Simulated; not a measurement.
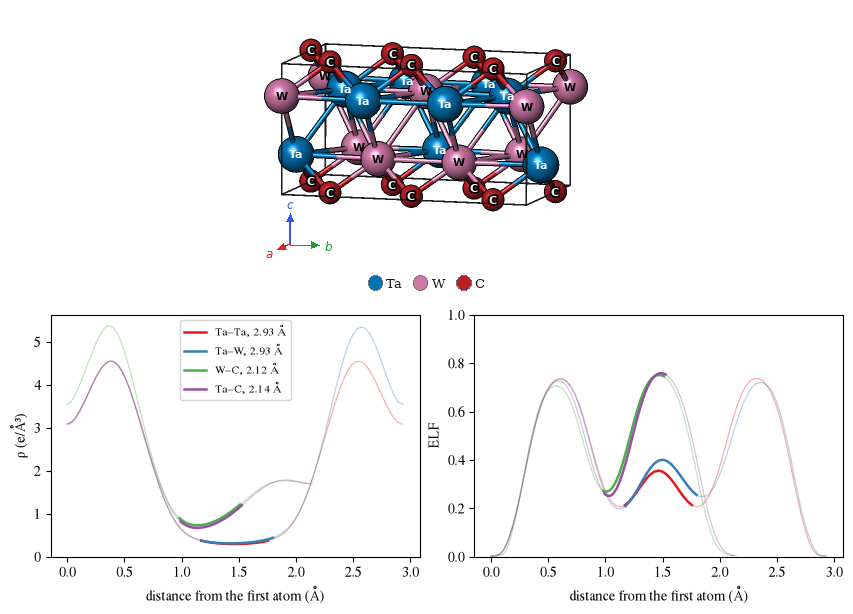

TaWC. Valence charge density (pseudo) and ELF along straight lines between neighbouring atoms. Thin, pale parts lie inside the atomic spheres. The structure is drawn too.

Space group Cm; computed without spin polarisation.

Theory: DFT PBEsol, scalar-relativistic, plane waves, PAW.

In a PAW calculation such maps are meaningful between the atoms, not at the nuclei.

### What can be read from the curves?

Ta–Ta (2.93 Å): ρ is about 0.29 e/Å³ halfway; the ELF is about 0.35 at the midpoint.
Ta–W (2.93 Å): the density is about 0.31 e/Å³ at the midpoint; the ELF is about 0.40 at the midpoint.
W–C (2.12 Å): ρ at the midpoint is about 0.76 e/Å³; the ELF peaks at about 0.75 in the valence shell of C, 0.7 Å from its nucleus, and is about 0.30 at the midpoint.
Ta–C (2.14 Å): ρ at the midpoint is about 0.69 e/Å³; the ELF peaks at about 0.75 in the valence shell of C, 0.6 Å from its nucleus, and drops to about 0.25 between the two atoms.

Time and hardware: the PBEsol cell relaxation behind this (9 atoms in its input) took 11 min on 2 threads of Arm Neoverse V2, with a peak memory of 1.5 GiB. The host was shared, and the program was a development build.
